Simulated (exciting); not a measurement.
# X-ray absorption near the Mg K edge of MgB₂C₂ from the Bethe–Salpeter equation

MgB₂C₂, orthorhombic, space group Pnnm (No. 58), with a = 4.615 Å, b = 7.179 Å and c = 2.765 Å. The absorbing Mg atom has six C at 2.32 to 2.40 Å, six B at 2.42 to 2.44 Å and two Mg at 2.77 Å as nearest neighbours. The Mg K edge comes from the Bethe–Salpeter equation on LDA bands in exciting, an all-electron program, with 32 empty bands on 3 × 2 × 6 k-points and a Lorentzian half width of 0.45 eV. The legend names which part of the interaction between the excited electron and the core hole is kept.

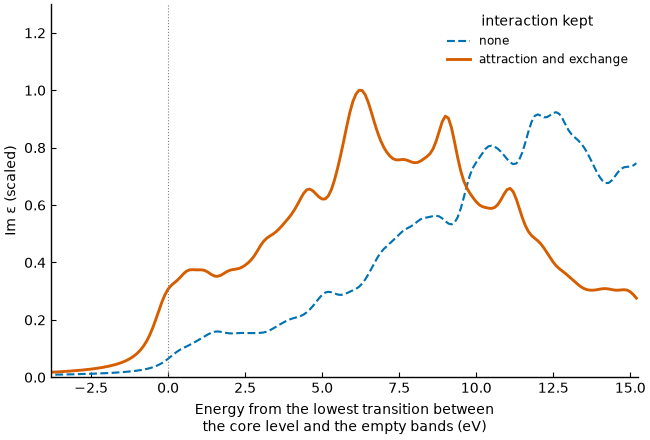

In the range drawn the curve without any interaction is highest at 12.0 and 12.6 eV, the one with the full interaction at 6.2 eV. Of the absorption drawn, the part below 3 eV rises from 7 to 16 %: the attraction between the electron and the hole moves weight down. The first bright line lies 0.3 eV below the plot's zero, too little on such a mesh to tell whether the core hole binds the electron. On 36 k-points such energies aren't converged. With 36 k-points the small features at higher energy aren't all real. The computed onset is no measured edge energy, so only energy differences are shown. Whether MgB₂C₂ takes this structure at room conditions isn't tested here.

Wall times in the study that this comes from, which may hold more runs than are used here (exciting, LDA, LAPW, MgB2C2, 10 atoms), on shared hosts:

| run | k-mesh | empty bands | hardware | runs | wall time |
| --- | --- | --- | --- | --- | --- |
| SCF | 4×2×6 | – | 2 MPI ranks of Intel Xeon at 2.50GHz (Skylake/Cascade Lake) | 2 | 11 to 13 min each |
| core-level BSE | 3×2×6 | 32 | 2 MPI ranks of Intel Xeon at 2.50GHz (Skylake/Cascade Lake) | 1 | 76 min |
| independent-particle core spectrum, from stored matrix elements | 3×2×6 | 32 | 2 threads of Intel Xeon at 2.50GHz (Skylake/Cascade Lake) | 1 | 3 s |

Each time is that of one step. Some steps read the files of earlier runs, which need not all be listed here.
